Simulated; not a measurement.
# FeBiO₃: spin-wave dispersion

FeBiO₃, trigonal, space group R3c (No. 161), a = 5.588 Å and c = 13.867 Å. Magnons computed with PBEsol with a Hubbard term (U − J = 4.5 eV on Fe, a chosen value on which the result depends), from exchange couplings between the atomic moments.

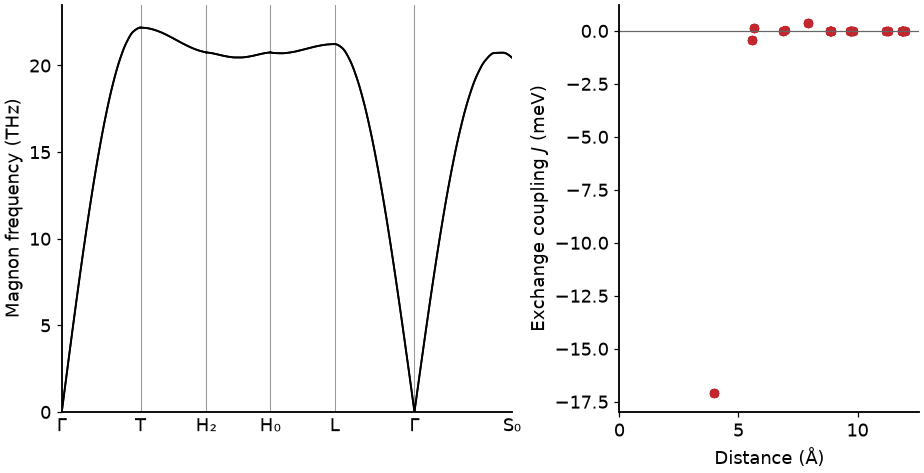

The order computed is antiferromagnetic, with moments of 3.77 μB on Fe. It is the lowest of the few orders that were tried for this material, which needn't be the order found in nature. Two branches, one for each magnetic atom of the cell and coinciding, reach up to 22.18 THz, at T. From Γ towards T the energy starts out roughly in proportion to the wavevector, as it should in an antiferromagnet. The right-hand panel shows the strongest couplings. The largest, −17.1 meV between Fe atoms 3.97 Å apart, favours antiparallel moments. Energies are minus the sum of J e·e′ over all pairs, each counted twice, with unit vectors e. The energy of a magnon is set by couplings divided by the moment that turns. Here that is 4.8 μB an atom, more than the 3.8 μB inside the region counted as the atom: part of the spin density lies outside it. The calculation knows no magnetic anisotropy, which would open a small gap at Γ.

Measured cost: 37 min on 4 threads of Arm Neoverse V1, shared host (SCF, exchange couplings and bands, from a saved state, PBEsol+U, spin-polarised, FeBiO3, 10 atoms, k-mesh 8×8×8, cutoff 420 eV). The earlier runs whose files it reads are not counted.
